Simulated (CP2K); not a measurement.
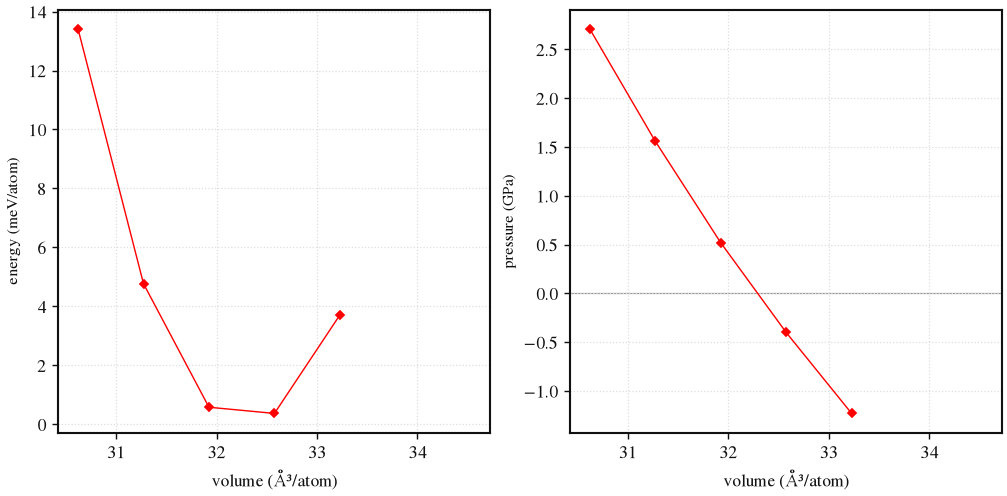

The figure shows the energy and pressure against volume for BaS, space group Fm-3m (No. 225).

The given structure:
```yaml
crystal:
  lattice:
    - [4.51664, 0.00000, 0.00000]
    - [2.25832, 3.91153, 0.00000]
    - [2.25832, 1.30384, 3.68782]
  atoms:
    - { symbol: Ba, position: [0.00000, 0.00000, 0.00000] }
    - { symbol: S, position: [0.50000, 0.50000, 0.50000] }
```

Calculation (CP2K 2026.2): DFT in Gaussian orbitals with a plane-wave density, no spin polarisation; energies at scaled volumes of the given cell, shape and fractions fixed, counted from the fit's minimum, third-order Birch-Murnaghan fit. Level: PBEsol.

k mesh 7×7×7; occupations Fermi–Dirac; smearing width 0.0259 eV; potentials GTH PBE with UZH TZVP basis; density cutoff 6123 eV; program settings ngrids 5, basis sets Ba TZVP-MOLOPT-PBE-GTH-q10, basis sets S TZVP-MOLOPT-PBE-GTH-q6, cutoff ry 450 Ry, rel cutoff ry 60 Ry.

The points at volume 33.88 Å³/atom and 34.53 Å³/atom are left out of the plot. What values does the calculation give there?

| volume (Å³/atom) | energy (meV/atom) | pressure (GPa) |
| --- | --- | --- |
| 33.88 | 10.23 | −1.97 |
| 34.53 | 19.59 | −2.63 |

The PBEsol equation of state behind this (2 atoms in its input) took 5.3 min of wall time on 2 threads of Intel Xeon Platinum 8375C (Ice Lake). The host was shared, so the time is rough.
